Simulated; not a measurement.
# Al: relaxing cell and atoms and elastic constants, part 2 of 2

The task, for Al: 2 runs in a chain (relaxing cell and atoms and elastic constants).

DFT PBE, scalar-relativistic, plane waves, PAW. Earlier steps stand in the parts before.

### 3 Elastic constants

It takes the final geometry of step 2.

Input file input.yaml:

```yaml
crystal:
  lattice:
    - [0.0, 2.0208428417, 2.0208428417]
    - [2.0208428417, 0.0, 2.0208428417]
    - [2.0208428417, 2.0208428417, 0.0]
  atoms:
    - { symbol: Al, position: [0.0, 0.0, 0.0] }
scf:
  occupations: { method: gaussian, width: 0.3 }
output:
  eigenvalues: true
hamiltonian:
  xc: pbe
elastic:
  mode: relaxed_ion
  amplitude: 0.005
  stencil: two_point
kpoints:
  mp_grid: { grid: [46, 46, 46] }
```

Command:

```
dft run input.yaml --threads 8 --pin off --max-ram 24576MiB --backend cpu --events-out ev --progress --plain --runs-dir out
```

Output:

```text
Warning: RAYON_NUM_THREADS=8 ignored (pool sized by the plan → 8); use --threads N
Engine: dft, x86_64-unknown-linux-gnu
Pseudopotentials: kind: paw
Pseudopotential: Al, paw, valence charge 3, recommended cutoff 420 eV (normal), Al.paw
Functional definition: PBE
  parameter kappa = 0.804
  parameter beta = 0.06672455060314922
  exchange = pbe_x(kappa = kappa, mu = beta*pi^2/3)
  correlation = pbe_c(beta = beta)
Crystal: 1 atoms, lattice volume = 16.505 Å³
Basis set: ecut = 420 eV, 331 PW (Γ), exchange–correlation on 40×40×40 points (8 copies of the dense FFT grid, shifted against one another)
Bands: 6, of which v1, the nominal top of the filled ones, is band 2 counted from 1 (1 counted from 0)
Symmetry: 48 space group operations
Space group: Fm-3m (ITA 225), of the structure as read, at distance tolerance 2.5e-5 Å
k-points: 2456 of 97336
Non-local potential: Al, projectors of the file, l = 0: 2, l = 1: 2, l = 2: 1
PAW form: soft (Blöchl's): semilocal exchange-correlation on the pseudo side does not see the compensation charge
PAW one-centre angular grid: Al, 110 points (default); XC on 64 Gauss nodes
Initial density: superposition of atomic densities (neutral atoms: chi_scale 0, normalization atom), corrected by the library's trained network
Initial wavefunctions: pseudopotential atomic-orbital guess
Functional: x = pbe(κ = 0.804, μ = 0.2195149727645171), c = pbe(β = 0.06672455060314922)
SCF iter   1: F=—  HF=-537.511691 eV  |F-HF|=—  |Δ(HF+E_count)|=         —  Δρ=4.60e-4  dr2=9.77e-6  ethr=1.77e-3  ⟨swp⟩=4.6  Hψ=119455  notcnv=0
preconditioner: auto → none  [metal: Δε(μ)=0.002 eV  Ē_g=13.190 eV  σ=0.300 eV  W_gap=0.00  n_scr=0 (ndim 8)  ℏωp=15.8 eV  f_vac=0.000  D(μ)=0.40/eV (n_scr^D=0)]
SCF iter   2: F=—  HF=-537.511735 eV  |F-HF|=—  |Δ(HF+E_count)|=   4.32e-5  Δρ=2.38e-4  dr2=2.78e-6  ethr=3.26e-7  ⟨swp⟩=2.0  Hψ=37583  notcnv=0
SCF iter   3: F=—  HF=-537.511745 eV  |F-HF|=—  |Δ(HF+E_count)|=   1.03e-5  Δρ=1.66e-5  dr2=5.10e-8  ethr=9.28e-8  ⟨swp⟩=2.0  Hψ=17584  notcnv=0
SCF iter   4: F=—  HF=-537.511745 eV  |F-HF|=—  |Δ(HF+E_count)|=   6.27e-8  Δρ=6.14e-6  dr2=6.80e-9  ethr=1.70e-9  ⟨swp⟩=1.0  Hψ=13882  notcnv=0
SCF iter   5: F=—  HF=-537.511745 eV  |F-HF|=—  |Δ(HF+E_count)|=   1.56e-9  Δρ=9.89e-7  dr2=1.91e-10  ethr=2.27e-10  ⟨swp⟩=1.0  Hψ=13882  notcnv=0
SCF iter   6: F=—  HF=-537.511745 eV  |F-HF|=—  |Δ(HF+E_count)|=  4.74e-11  Δρ=2.12e-7  dr2=8.76e-12  ethr=6.35e-12  ⟨swp⟩=1.0  Hψ=13888  notcnv=0
SCF iter   7: F=-537.511745 eV  HF=-537.511745 eV  |F-HF|=1.14e-13  |Δ(HF+E_count)|=  2.39e-12  Δρ=1.44e-8  dr2=3.88e-14  ethr=1.00e-12  ⟨swp⟩=3.8  Hψ=52916  notcnv=0
SCF 1 converged in 7 iterations: F = -537.511745 eV  dr2 = 3.88e-14
Crystal: 1 atoms, lattice volume = 16.423 Å³
Symmetry: 16 space group operations
k-points: 6780 of 97336
Initial density: handed on by an earlier stage of this run
Initial wavefunctions: those handed on with the density
iter 1 solved again at ethr=1.11e-7 eV; its pass at ethr=3.10e-3 eV (dr2=3.33e-6 eV) is discarded
SCF iter   1: F=—  HF=-537.511584 eV  |F-HF|=—  |Δ(HF+E_count)|=         —  Δρ=1.52e-4  dr2=3.52e-6  ethr=1.11e-7  ⟨swp⟩=2.1  Hψ=369917  notcnv=0  defer=2084
preconditioner: auto → none  [metal: Δε(μ)=0.001 eV  Ē_g=13.233 eV  σ=0.300 eV  W_gap=0.00  n_scr=0 (ndim 8)  ℏωp=15.9 eV  f_vac=0.000  D(μ)=0.40/eV (n_scr^D=0)]
SCF iter   2: F=—  HF=-537.511604 eV  |F-HF|=—  |Δ(HF+E_count)|=   2.01e-5  Δρ=7.48e-5  dr2=8.40e-7  ethr=1.11e-7  ⟨swp⟩=1.0  Hψ=38379  notcnv=0  defer=2084
SCF iter   3: F=—  HF=-537.511603 eV  |F-HF|=—  |Δ(HF+E_count)|=   8.74e-7  Δρ=1.19e-6  dr2=1.28e-10  ethr=2.80e-8  ⟨swp⟩=1.0  Hψ=38379  notcnv=0  defer=2084
SCF iter   4: F=—  HF=-537.511603 eV  |F-HF|=—  |Δ(HF+E_count)|=  8.07e-10  Δρ=1.63e-7  dr2=1.99e-12  ethr=4.26e-12  ⟨swp⟩=2.0  Hψ=49543  notcnv=0  defer=2084
SCF iter   5: F=-537.511603 eV  HF=-537.511603 eV  |F-HF|=1.14e-13  |Δ(HF+E_count)|=  1.59e-12  Δρ=7.13e-9  dr2=4.04e-15  ethr=1.00e-12  ⟨swp⟩=4.0  Hψ=90882  notcnv=0
SCF 2 converged in 5 iterations: F = -537.511603 eV  dr2 = 4.04e-15
Crystal: 1 atoms, lattice volume = 16.588 Å³
iter 1 solved again at ethr=2.06e-10 eV; its pass at ethr=3.10e-3 eV (dr2=6.17e-9 eV) is discarded
SCF iter   1: F=—  HF=-537.511573 eV  |F-HF|=—  |Δ(HF+E_count)|=         —  Δρ=6.25e-6  dr2=5.83e-9  ethr=2.06e-10  ⟨swp⟩=1.9  Hψ=370534  notcnv=0  defer=1045
preconditioner: auto → none  [metal: Δε(μ)=0.003 eV  Ē_g=13.146 eV  σ=0.300 eV  W_gap=0.01  n_scr=0 (ndim 8)  ℏωp=15.8 eV  f_vac=0.000  D(μ)=0.40/eV (n_scr^D=0)]
SCF iter   2: F=—  HF=-537.511597 eV  |F-HF|=—  |Δ(HF+E_count)|=   2.43e-5  Δρ=2.92e-6  dr2=1.24e-9  ethr=1.94e-10  ⟨swp⟩=2.0  Hψ=48968  notcnv=0  defer=1045
SCF iter   3: F=—  HF=-537.511597 eV  |F-HF|=—  |Δ(HF+E_count)|=  1.77e-10  Δρ=2.04e-7  dr2=3.25e-12  ethr=4.14e-11  ⟨swp⟩=1.0  Hψ=38386  notcnv=0  defer=1045
SCF iter   4: F=—  HF=-537.511597 eV  |F-HF|=—  |Δ(HF+E_count)|=  2.16e-12  Δρ=8.37e-8  dr2=4.44e-13  ethr=1.00e-12  ⟨swp⟩=4.0  Hψ=90728  notcnv=0
SCF iter   5: F=-537.511597 eV  HF=-537.511597 eV  |F-HF|=2.27e-13  |Δ(HF+E_count)|=  6.82e-13  Δρ=1.81e-9  dr2=3.48e-16  ethr=1.00e-12  ⟨swp⟩=3.7  Hψ=86763  notcnv=0
SCF 3 converged in 5 iterations: F = -537.511597 eV  dr2 = 3.48e-16
Symmetry: 8 space group operations
k-points: 12996 of 97336
iter 1 solved again at ethr=4.22e-7 eV; its pass at ethr=3.10e-3 eV (dr2=1.27e-5 eV) is discarded
SCF iter   1: F=—  HF=-537.511681 eV  |F-HF|=—  |Δ(HF+E_count)|=         —  Δρ=2.46e-4  dr2=1.23e-5  ethr=4.22e-7  ⟨swp⟩=1.2  Hψ=691209  notcnv=0  defer=3946
preconditioner: auto → none  [metal: Δε(μ)=0.001 eV  Ē_g=13.190 eV  σ=0.300 eV  W_gap=0.00  n_scr=0 (ndim 8)  ℏωp=15.8 eV  f_vac=0.000  D(μ)=0.40/eV (n_scr^D=0)]
SCF iter   2: F=—  HF=-537.511701 eV  |F-HF|=—  |Δ(HF+E_count)|=   2.03e-5  Δρ=9.81e-5  dr2=1.95e-6  ethr=4.11e-7  ⟨swp⟩=1.0  Hψ=73650  notcnv=0  defer=3946
SCF iter   3: F=—  HF=-537.511701 eV  |F-HF|=—  |Δ(HF+E_count)|=   5.39e-7  Δρ=2.32e-6  dr2=3.53e-10  ethr=6.49e-8  ⟨swp⟩=1.0  Hψ=73651  notcnv=0  defer=3946
SCF iter   4: F=—  HF=-537.511701 eV  |F-HF|=—  |Δ(HF+E_count)|=   4.97e-8  Δρ=6.17e-7  dr2=3.43e-11  ethr=1.18e-11  ⟨swp⟩=2.0  Hψ=94887  notcnv=0  defer=3946
SCF iter   5: F=—  HF=-537.511701 eV  |F-HF|=—  |Δ(HF+E_count)|=  1.61e-11  Δρ=7.38e-8  dr2=9.08e-13  ethr=1.14e-12  ⟨swp⟩=2.0  Hψ=93039  notcnv=0  defer=3946
SCF iter   6: F=-537.511701 eV  HF=-537.511701 eV  |F-HF|=1.14e-13  |Δ(HF+E_count)|=  3.41e-13  Δρ=6.06e-9  dr2=5.87e-15  ethr=1.00e-12  ⟨swp⟩=3.3  Hψ=158477  notcnv=0
SCF 4 converged in 6 iterations: F = -537.511701 eV  dr2 = 5.87e-15
iter 1 solved again at ethr=3.35e-11 eV; its pass at ethr=3.10e-3 eV (dr2=1.00e-9 eV) is discarded
SCF iter   1: F=—  HF=-537.511677 eV  |F-HF|=—  |Δ(HF+E_count)|=         —  Δρ=2.68e-6  dr2=1.01e-9  ethr=3.35e-11  ⟨swp⟩=1.8  Hψ=705723  notcnv=0  defer=1686
preconditioner: auto → none  [metal: Δε(μ)=0.000 eV  Ē_g=13.190 eV  σ=0.300 eV  W_gap=0.00  n_scr=0 (ndim 8)  ℏωp=15.8 eV  f_vac=0.000  D(μ)=0.40/eV (n_scr^D=0)]
SCF iter   2: F=—  HF=-537.511701 eV  |F-HF|=—  |Δ(HF+E_count)|=   2.36e-5  Δρ=1.40e-6  dr2=2.64e-10  ethr=3.35e-11  ⟨swp⟩=2.0  Hψ=95283  notcnv=0  defer=1686
SCF iter   3: F=—  HF=-537.511701 eV  |F-HF|=—  |Δ(HF+E_count)|=  7.47e-11  Δρ=1.89e-7  dr2=2.04e-12  ethr=8.81e-12  ⟨swp⟩=1.0  Hψ=73650  notcnv=0  defer=1686
SCF iter   4: F=—  HF=-537.511701 eV  |F-HF|=—  |Δ(HF+E_count)|=  2.73e-12  Δρ=8.31e-8  dr2=3.88e-13  ethr=1.00e-12  ⟨swp⟩=4.0  Hψ=173877  notcnv=0
SCF iter   5: F=-537.511701 eV  HF=-537.511701 eV  |F-HF|=2.27e-13  |Δ(HF+E_count)|=  1.02e-12  Δρ=1.11e-9  dr2=1.15e-16  ethr=1.00e-12  ⟨swp⟩=3.6  Hψ=163044  notcnv=0
SCF 5 converged in 5 iterations: F = -537.511701 eV  dr2 = 1.15e-16
SCF converged after 7 iterations
Free energy (F): -537.511745 eV
Harris-Foulkes:  -537.511745 eV  (|F-HF|=1.14e-13)
Internal energy: -537.493591 eV  (E = F + TS)
E sigma→0 (E₀):  -537.502668 eV
Entropy (-TS):   -0.018154 eV (-18.154 meV/atom)
Fermi energy:    7.944756 eV
--- Per-component energies (eV) ---
  E_band       = 10.569264
  E_kinetic    = 22.767192
  E_local      = 9.892755  (includes V_loc(G=0)·N_el)
  E_nonlocal   = 10.312725
  E_hartree    = 0.103624
  E_xc         = -39.728320
  E_vxc        = -28.952600  (∫ρ·V_xc dr)
  E_paw        = -467.334674  (= ΣΔE_a)
  E_vpaw       = -3.658054  (= ΣTr[D̂ρ^β])
  E_aug_tail   = -0.000002  (compensation charges beyond the density's cutoff)
  E_ewald      = -73.506891
  E_smearing   = -0.018154  (= −TS)
  E_closure    = 0.000000  (closes the sum)
  Σ components = -537.511745   (vs F -537.511745, Δ=0.00e0)
--- Forces (eV/Å), atoms counted from 1 ---
  atom   1  Al    -0.00000000     0.00000000    -0.00000000
  max |Σ_I F_I| component: 8.02e-34 eV/Å
--- Stress (GPa, compression-positive) ---
       -0.010223       0.000000       0.000000
        0.000000      -0.010223       0.000000
        0.000000       0.000000      -0.010223
  P = ⅓ Tr σ = -0.0102 GPa (-0.102 kbar)
--- Band table (eV; the first three rows and the last of 2456) ---
  k-point 0: bands = ["-3.1841", "20.4607", "20.4607", "20.4607", "22.0521", "22.0521"]
  k-point 1: bands = ["-3.1713", "20.1310", "20.4065", "20.4065", "22.1262", "22.1262"]
  k-point 2: bands = ["-3.1328", "19.4340", "20.2680", "20.2680", "22.3240", "22.3240"]
  k-point 2455: bands = ["6.9191", "7.2802", "8.0740", "9.0869", "23.1621", "24.1717"]
--- Elastic constants: 2 strain directions × 2 members + reference (group order 48) ---
  dense FFT box of the reference and of every strained cell: 20×20×20
  strains applied: 11, 23; error gains: componentwise 1.00 (the most a stress slope's error grows in a printed constant), spectral 1.73 (1 for all six strains in a standard setting)
  C = ∂σ_k/∂η_j (tension-positive GPa; Voigt order 11 22 33 23 13 12):
       111.939     60.273     60.273      0.000     -0.000     -0.000
        60.273    111.939     60.273     -0.000     -0.000      0.000
        60.273     60.273    111.939     -0.000      0.000      0.000
         0.000      0.000      0.000     33.668     -0.000     -0.000
        -0.000      0.000     -0.000      0.000     33.668      0.000
        -0.000      0.000      0.000     -0.000     -0.000     33.668
  reference stress σ⁰ (GPa):      0.010      0.010      0.010     -0.000     -0.000     -0.000
  C* (energy form; C + prestress term) asymmetry max|C*_kj − C*_jk| = 6.395e-14 GPa — a small one proves nothing (zero by symmetry where the batch's group is 432, −43m or m−3m); a large one is finite-difference/SCF noise where every solve meets its electron count
  moduli (Voigt/Reuss/Hill, GPa): K = 77.49/77.49/77.49   G = 30.53/30.03/30.28   E = 80.37   ν = 0.327
  mechanically stable: yes (min eigenvalue of sym C = 33.67 GPa)
  strain η (Voigt 11):  stress-route row diagonal C_11 = 111.94 GPa, energy-path curvature d²(F+E_count+ΔE)/dδ²/Ω₀ = 111.92 GPa
         δ    σ_11 (GPa)             F (eV)   n_scf  n_hpsi   n_pw
    -5.000e-3      -0.5603        -537.5116033       5  668444    332   relax 0 steps, max|allowed force component| 0.00e0 eV/Å
     5.000e-3       0.5591        -537.5115972       5  716715    334   relax 0 steps, max|allowed force component| 0.00e0 eV/Å
  strain η (Voigt 23):  stress-route row diagonal C_44 = 33.67 GPa, energy-path curvature d²(F+E_count+ΔE)/dδ²/Ω₀ = 33.69 GPa
         δ    σ_23 (GPa)             F (eV)   n_scf  n_hpsi   n_pw
    -5.000e-3      -0.1683        -537.5117009       6  1340829    334   relax 0 steps, max|allowed force component| 0.00e0 eV/Å
     5.000e-3       0.1683        -537.5117009       5  1367475    334   relax 0 steps, max|allowed force component| 0.00e0 eV/Å
```

Run time: 42 s. Hardware: 8 threads of Intel Xeon Platinum 8488C (Sapphire Rapids), shared host; peak memory 2.2 GiB.

Derived from the tensor and the density, 2.714 g/cm³, with v_l = √((B+4G/3)/ρ), v_t = √(G/ρ), v_m = [(2/v_t³+1/v_l³)/3]^(−1/3) and Θ = (ħ/k_B)·v_m·(6π²n/V)^(1/3):

| quantity | value |
| --- | --- |
| bulk modulus B | 77.5 GPa |
| shear modulus G | 30.3 GPa |
| B/G | 2.56 |
| universal anisotropy index | 0.08 |
| sound speeds v_l, v_t | 6590, 3340 m/s |
| Debye temperature Θ | 438 K |

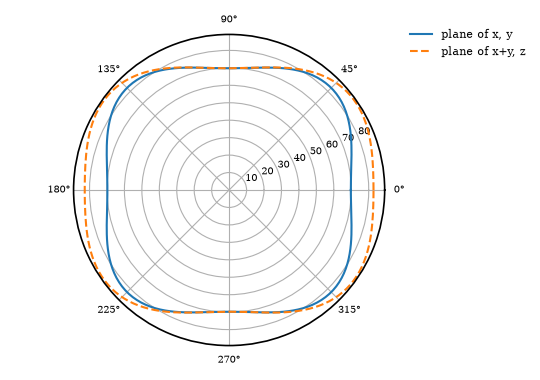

Young's modulus (GPa, as the radius) by direction in planes through the Cartesian axes; the angle runs from the first direction named to the second, and planes that repeat another are left out.

### 4 The runs side by side

The summary covers parts 1 to 2.

| step | volume (Å³/atom) | pressure (GPa) | energy (eV) | gap on the mesh (eV) | time |
| --- | --- | --- | --- | --- | --- |
| 2 | 16.51 | 0.0 | -537.503 | 0.00 | 6.2 s |

| quantity | value |
| --- | --- |
| relaxed cell, step 2 (conventional) | a = 4.042 Å, b = 4.042 Å, c = 4.042 Å, α = 90.00°, β = 90.00°, γ = 90.00° |
| C11, C12, C44 (relaxed-ion) | 112, 60, 34 GPa |
| B, G, E (Hill) (relaxed-ion) | 77, 30, 80 GPa |
| Poisson ratio (relaxed-ion) | 0.33 |
| Debye temperature | 438 K |

It is stable against strain: the least eigenvalue of C is 34 GPa. By Pugh's rule of thumb B/G = 2.56 (over 1.75) points to a ductile solid; Young's modulus ranges from about 70 to 88 GPa with direction. Against the measured bulk modulus of Al, 76.9 GPa (quoted in “The interpretation of polycrystalline coherent inelastic neutron scattering from aluminium”, 2013, pmc:3831299), the calculated 77 GPa is off by +0.8 %. The run is for a static lattice at zero temperature. Measured lattice constant a of Al: 4.0495 Å (quoted in “The interpretation of polycrystalline coherent inelastic neutron scattering from aluminium”, 2013, pmc:3831299). This calculation gives 4.042 Å (-0.2 %). That is the cell relaxed with PBE, without thermal expansion or zero-point motion.
